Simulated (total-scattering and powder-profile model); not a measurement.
# Lines and peaks in the powder pattern of SiO₂

SiO₂, tetragonal, space group P4₁2₁2 (No. 92), with a = 7.464 Å and c = 8.620 Å. The scan is simulated, not measured: kinematic lines for Cu Kα₁ and Kα₂ radiation, an instrument's peak width, crystallites of 40 nm, a background and counting noise; each point is the mean of three steps.

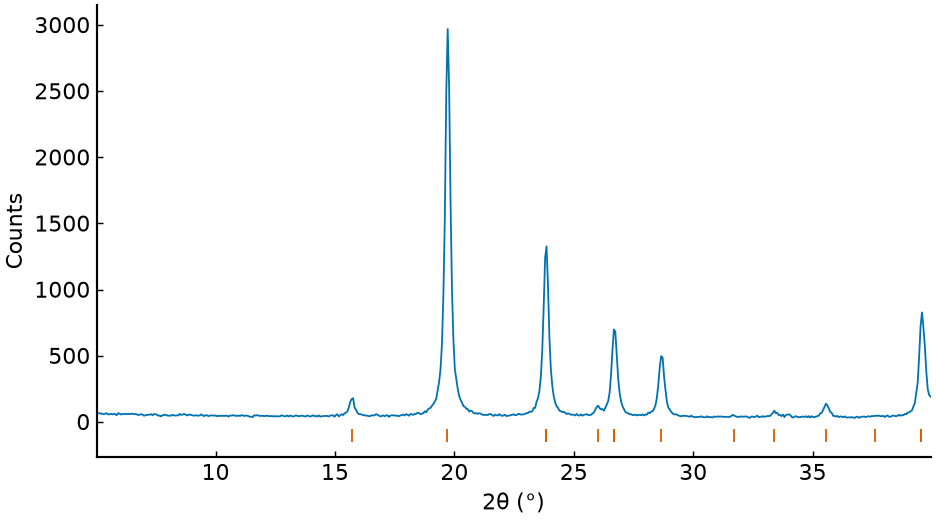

The ticks mark the lines that reach 0.4 % of the strongest. Of the eight that reach 3 % of the strongest, seven form maxima of their own and one merges with a neighbour. The highest peak, at 19.72°, is (111) with d = 4.501 Å. Kα₂ sets a second peak of half the height beside each line, 0.10° higher for (311) at 39.6°, where a line is 0.25° wide, so that the two merge. Between the peaks the scan holds about 37 counts, which scatter by about 4 by chance, so lines under some 0.4 % of the highest peak are lost in noise.
